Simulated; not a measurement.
# Relaxation around a C vacancy in MgAl₂C₂

A C vacancy in MgAl₂C₂, a crystal with space group P3̄m1: charge state +4, in a supercell of 89 atoms. The atoms were relaxed with PBEsol.

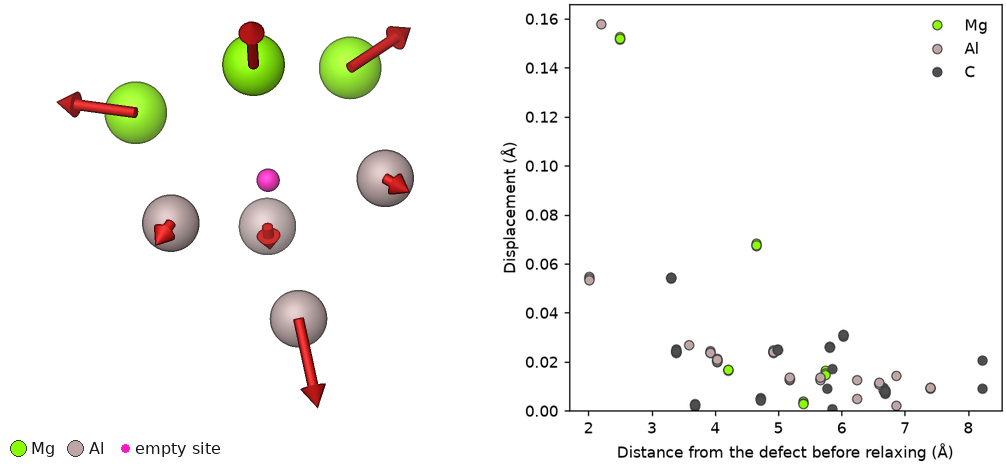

Left: the surroundings of the defect before relaxing, with arrows 9 times as long as the displacements. Right: how far each atom moves.

The nearest neighbours of the empty site are four Al. Their distance from it grows from 2.05 to 2.13 Å on average. The largest displacement is 0.16 Å; beyond 5.1 Å, half the shortest distance between a defect and its periodic image, no atom moves by more than 0.04 Å.

The run (relaxation of atoms, PBEsol, Mg18Al36C35, 89 atoms, charge +4, k-mesh 1×1×1, cutoff 420 eV) took 15 s on 4 threads of Intel Xeon 6975P-C (Granite Rapids), shared host.
